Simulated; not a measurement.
# AgCl (Chlorargyrite): how the settings move a relaxation

Question: which choices in the input matter for AgCl (Chlorargyrite)?

The COD entry's cell or inner coordinates are ideal or old and differ from later refinements, so a difference from it is no clean test against experiment.

Program: an electronic-structure code. Level of theory: reference: DFT, LDA, PAW with the program's default frozen-core files, scalar-relativistic; relaxation of cell and atoms. These are calculated values, not measurements.

1 further run of the same task is left out (set aside as unsound or not needed).

## (1) The system as given

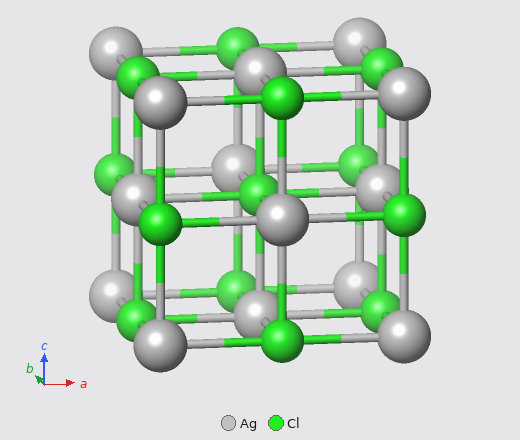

Start, viewed slightly off an axis; silver light grey, chlorine green. Atoms on the faces are drawn again on the opposite ones. The cell drawn here is the conventional one.

Coordinates:

```cif
data_structure
_symmetry_space_group_name_H-M 'P 1'
_symmetry_Int_Tables_number 1
_cell_length_a 3.8679
_cell_length_b 3.8679
_cell_length_c 3.8679
_cell_angle_alpha 60.000
_cell_angle_beta 60.000
_cell_angle_gamma 60.000
_cell_volume 40.92
loop_
_atom_site_label
_atom_site_type_symbol
_atom_site_fract_x
_atom_site_fract_y
_atom_site_fract_z
_atom_site_occupancy
Ag1 Ag 0.00000 0.00000 0.00000 1
Cl1 Cl 0.50000 0.50000 0.50000 1
```

## (2) The reference run

File input.yaml:

```yaml
crystal:
  lattice:
    - [0.0, 2.735, 2.735]
    - [2.735, 0.0, 2.735]
    - [2.735, 2.735, 0.0]
  atoms:
    - { symbol: Ag, position: [0.0, 0.0, 0.0] }
    - { symbol: Cl, position: [0.5, 0.5, 0.5] }
kpoints:
  mp_grid: { grid: [14, 14, 14] }
scf:
  occupations: { method: fermi_dirac, width: 0.1 }
hamiltonian:
  xc: lda
  pseudopotentials: { kind: paw }
relax:
  f_tol: 0.002
  max_steps: 80
  cell: {}
output:
  forces: true
  stress: true
  write_density: true
  write_potential: true
  elf: true
  volumetric_format: npy
```

Launch:

```sh
$ dft run input.yaml --threads 1 --pin off --max-ram 2560MiB --backend cpu --events-out ev --progress --plain --runs-dir out
```

Excerpt of the output:

```text
[...]
Basis set: ecut = 420 eV, 821 PW (Γ)
[...]
k-points: 104 of 2744
[...]
SCF iter   1: F=—  HF=-8502.912835 eV  |F-HF|=—  |Δ(HF+E_count)|=         —  Δρ=1.19e-2  dr2=5.23e-2  ethr=1.77e-3  ⟨swp⟩=5.4  Hψ=8311  notcnv=0
preconditioner: auto → Kerker (q_TF=auto, 2.530 Å⁻¹)  [metal: Δε(μ)=0.295 eV  Ē_g=10.837 eV  σ=0.100 eV  W_gap=0.49  n_scr=14 (ndim 8)  ℏωp=24.6 eV  f_vac=0.026  D(μ)=0.01/eV (n_scr^D=0)]
SCF iter   2: F=—  HF=-8502.899185 eV  |F-HF|=—  |Δ(HF+E_count)|=   1.36e-2  Δρ=5.07e-3  dr2=9.67e-3  ethr=2.01e-4  ⟨swp⟩=2.2  Hψ=3465  notcnv=0
[...]
relax step   1: F+E_penalty+E_count = -8502.89601573 eV  Δ(F+E_penalty+E_count) = +0.000e0 eV  max|allowed force component| = 2.498e-29 eV/Å  Δτ_max = 0.0000 Å  P = -3.772 GPa  Ω = 40.917 Å³  (7 SCF iters, dr2 threshold 1.00e-7 eV, accepted)
[...]
Basis set: ecut = 420 eV, 725 PW (Γ)
[...]
relax step   2: F+E_penalty+E_count = -8502.92737653 eV  Δ(F+E_penalty+E_count) = -3.136e-2 eV  max|allowed force component| = 1.397e-30 eV/Å  Δτ_max = 0.0000 Å  P = +0.764 GPa  Ω = 37.961 Å³  energy of the carried Pulay correction = +2.713e-4 eV  (6 SCF iters
[...]
Basis set: ecut = 420 eV, 749 PW (Γ)
[...]
relax step   3: F+E_penalty+E_count = -8502.92827588 eV  Δ(F+E_penalty+E_count) = -8.993e-4 eV  max|allowed force component| = 1.479e-30 eV/Å  Δτ_max = 0.0000 Å  P = -0.106 GPa  Ω = 38.429 Å³  energy of the carried Pulay correction = +2.270e-4 eV  (4 SCF iters
[...]
relax step   4: F+E_penalty+E_count = -8502.92830094 eV  Δ(F+E_penalty+E_count) = -2.506e-5 eV  max|allowed force component| = 4.207e-30 eV/Å  Δτ_max = 0.0000 Å  P = -0.002 GPa  Ω = 38.371 Å³  energy of the carried Pulay correction = +2.325e-4 eV  (3 SCF iters
[...]
SCF iter   5: F=—  HF=-8502.928021 eV  |F-HF|=—  |Δ(HF+E_count)|=  1.71e-10  Δρ=7.85e-7  dr2=6.24e-11  ethr=4.39e-12  ⟨swp⟩=2.0  Hψ=2646  notcnv=0
SCF iter   6: F=-8502.928021 eV  HF=-8502.928021 eV  |F-HF|=3.64e-12  |Δ(HF+E_count)|=  1.82e-12  Δρ=3.14e-8  dr2=1.05e-13  ethr=1.00e-12  ⟨swp⟩=5.0  Hψ=7058  notcnv=0
[...]
relax step   5: F+E_penalty+E_count = -8502.92802113 eV  Δ(F+E_penalty+E_count) = +2.798e-4 eV  max|allowed force component| = 1.157e-29 eV/Å  Δτ_max = 0.0000 Å  P = +0.003 GPa  Ω = 38.371 Å³  stress off target by 2.54e-3 GPa  SCF on the basis re-selected at t
[...]
SCF converged after 6 iterations
Free energy (F): -8502.928021 eV
[...]
E sigma→0 (E₀):  -8502.927804 eV
[...]
Fermi energy:    10.244145 eV
[...]
  P = ⅓ Tr σ = 0.0025 GPa (0.025 kbar)
[...]
--- Relaxed structure (4 steps of the walk, 4 accepted, 1 SCFs on fresh bases) ---
[...]
```

Wall time 11 s (1 thread of AMD EPYC 7R43 (Zen 3), shared host); peak memory 0.4 GiB.

## (3) A further run, with the input changed

Edit input.yaml of step 2 so:

```diff
@@ -9,5 +9,5 @@
 kpoints:
-  mp_grid: { grid: [14, 14, 14] }
+  mp_grid: { grid: [8, 8, 8] }
 scf:
-  occupations: { method: fermi_dirac, width: 0.1 }
+  occupations: { method: fixed }
 hamiltonian:
@@ -26 +26,3 @@
   volumetric_format: npy
+basis:
+  ecutwfc: "40.4 Ry"
```

Launch:

```sh
$ dft run input.yaml --threads 1 --pin off --max-ram 2560MiB --backend cpu --events-out ev --progress --plain --runs-dir out
```

Log, cut to the lines that bear on the results:

```text
[...]
Pseudopotentials: kind: paw
Pseudopotential: Ag, paw, valence charge 19, recommended cutoff 420 eV (normal), Ag.paw
Pseudopotential: Cl, paw, valence charge 7, recommended cutoff 420 eV (normal), Cl.paw
Functional definition: SPW92
[...]
Crystal: 2 atoms, lattice volume = 40.917 Å³
Basis set: ecut = 549.6700021689576 eV, 1243 PW (Γ)
Bands: 17, of which v1, the nominal top of the filled ones, is band 13 counted from 1 (12 counted from 0)
Symmetry: 48 space group operations
Space group: Fm-3m (ITA 225), of the structure as read, at distance tolerance 3.4e-5 Å
k-points: 29 of 512
[...]
SCF iter   1: F=—  HF=-8502.913977 eV  |F-HF|=—  |Δ(HF+E_count)|=         —  Δρ=1.19e-2  dr2=5.20e-2  ethr=1.77e-3  ⟨swp⟩=4.9  Hψ=2068  notcnv=0  defer=47
[...]
relax step   1: F+E_penalty+E_count = -8502.89713014 eV  Δ(F+E_penalty+E_count) = +0.000e0 eV  max|allowed force component| = 2.630e-29 eV/Å  Δτ_max = 0.0000 Å  P = -3.771 GPa  Ω = 40.917 Å³  (7 SCF iters, dr2 threshold 1.00e-7 eV, accepted)
[...]
relax step   4: F+E_penalty+E_count = -8502.92925019 eV  Δ(F+E_penalty+E_count) = -2.214e-5 eV  max|allowed force component| = 2.975e-30 eV/Å  Δτ_max = 0.0000 Å  P = -0.002 GPa  Ω = 38.373 Å³  energy of the carried Pulay correction = +1.105e-4 eV  (3 SCF iters, dr2 threshold 2.82e-8 eV, accepted)
[...]
relax step   5: F+E_penalty+E_count = -8502.92913147 eV  Δ(F+E_penalty+E_count) = +1.187e-4 eV  max|allowed force component| = 2.991e-30 eV/Å  Δτ_max = 0.0000 Å  P = -0.001 GPa  Ω = 38.373 Å³  stress off target by 1.47e-3 GPa  SCF on the basis re-selected at this cell (its energy is not [...]
SCF converged after 5 iterations
Free energy (F): -8502.929131 eV
[...]
E sigma→0 (E₀):  -8502.929131 eV
Fermi energy:    9.694213 eV
[...]
--- Forces (eV/Å), atoms counted from 1 ---
  atom   1  Ag    -0.00000000     0.00000000     0.00000000
  atom   2  Cl     0.00000000    -0.00000000    -0.00000000
[...]
--- Stress (GPa, compression-positive) ---
       -0.001471      -0.000000      -0.000000
       -0.000000      -0.001471      -0.000000
       -0.000000      -0.000000      -0.001471
  P = ⅓ Tr σ = -0.0015 GPa (-0.015 kbar)
--- Band table (eV; the first three rows and the last of 29) ---
  k-point 0: bands = ["-80.2903", "-43.8859", "-43.8859", "-43.8859", "-6.1432", "6.6912", "6.6912", "6.6912", "6.7372", "6.7372", "6.9407", "6.9407", "6.9407", "10.3215", "20.2005", "20.2005", "20.2005"]
[...]
--- Relaxed structure (4 steps of the walk, 4 accepted, 1 SCFs on fresh bases) ---
  F+E_penalty+E_count = -8502.92913147 eV   max|allowed force component| = 2.991e-30 eV/Å   (the final SCF, on the basis selected at the relaxed cell)
  cell:  # Å, volume = 38.3735 Å³
    - [7.266301786828389e-37, 2.6771153493809767, 2.6771153493809767]
    - [2.6771153493809767, -1.2419969330183e-34, 2.6771153493809767]
    - [2.6771153493809767, 2.6771153493809767, -2.2538050378105897e-34]
  atoms:
    - { symbol: Ag, position: [2.3942090716331396e-33, -2.2064279679756397e-33, -2.01864686431814e-33] }
    - { symbol: Cl, position: [0.5, 0.5, 0.5] }
```

Run time: 5.3 s. Hardware: 1 thread of AMD EPYC 7R43 (Zen 3), shared host; peak memory 0.35 GiB.

## (4) A look at that input

The run converged and reported no error. Convergence says nothing about whether the input makes sense.

Fixed occupations are right only where a gap separates filled from empty bands at every k-point. This system has one (0.63 eV on the mesh), so they are sound here.

The occupations need no remedy; a run with other occupations serves as a check.

Changing the k-point mesh, smearing and cutoff moves the energy by -0.7 meV/atom (σ→0 values). More than one kind of setting changed, and this run alone doesn't tell their shares apart. Cost: 25 SCF cycles against 26, 5.3 s against 11 s.

## (5) All runs together

```
                                                                 run     ending        energy change  pressure (GPa)  gap (eV)  force (eV/Å)  cycles   time
                                                           reference  converged                    0             0.0      0.63          0.00      26   11 s
1: mp_grid.grid [8, 8, 8], occupations.method fixed, ecutwfc 40.4 Ry  converged  -0.7 meV/atom (σ→0)             0.0      0.63          0.00      25  5.3 s
```

Changing the k-point mesh, smearing and cutoff moves the energy by -0.7 meV/atom (σ→0 values). More than one kind of setting changed, and this run alone doesn't tell their shares apart. Cost: 25 SCF cycles against 26, 5.3 s against 11 s.

The gaps are Kohn-Sham values of a semilocal functional, not quasiparticle or optical gaps. Such gaps usually fall short of the measured ones.
